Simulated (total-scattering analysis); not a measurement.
# Liquid Fe₄₇Co₅₃: how large must the simulated box be?

Shown are four simulated samples of liquid Fe₄₇Co₅₃ at 2070 K that differ in the number of atoms. The method: classical molecular dynamics, 2NN MEAM potential (Wang, Kwon, Kim and Lee, npj Comput. Mater. 9, 60 (2023)). Each curve is an average over some 8 ps.

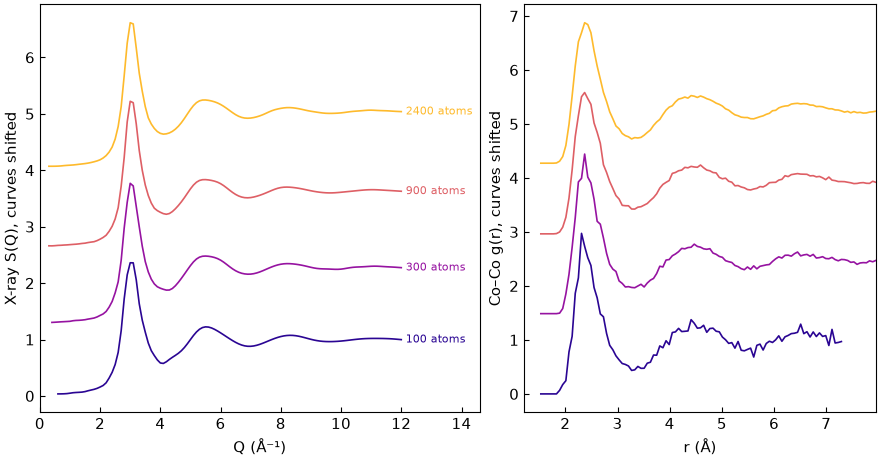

| number of atoms | density (g/cm³) | highest peak of S(Q) (Å⁻¹) | S there | Co–Co distance (Å) | Co around Co up to 3.3 Å |
| --- | --- | --- | --- | --- | --- |
| 100 | 7.31 | 3.05 | 2.39 | 2.33 | 5.9 |
| 300 | 7.31 | 3.04 | 2.53 | 2.36 | 5.9 |
| 900 | 7.31 | 3.04 | 2.62 | 2.38 | 5.8 |
| 2400 | 7.31 | 3.04 | 2.61 | 2.39 | 5.8 |

A box of edge L only holds waves with Q of 2π/L and up: 0.57 Å⁻¹ for 100 atoms, 0.20 Å⁻¹ for 2400. So a larger box shows more of S(Q) at small Q. The nearest Co–Co distance is the same to within 0.06 Å in all of them.

Measured cost of this study's runs, whether or not they are used above (LAMMPS), all on 1 thread of Arm Neoverse V2, shared host:

| run | formula | atoms | wall time |
| --- | --- | --- | --- |
| dynamics of 12476 steps in all | Fe47Co53 | 100 | 18 s |
| dynamics of 12503 steps in all | Fe71Co79 | 300 | 54 s |
| dynamics of 12513 steps in all | Fe427Co473 | 900 | 2.8 min |
| dynamics of 12527 steps in all | Fe569Co631 | 2400 | 7.4 min |
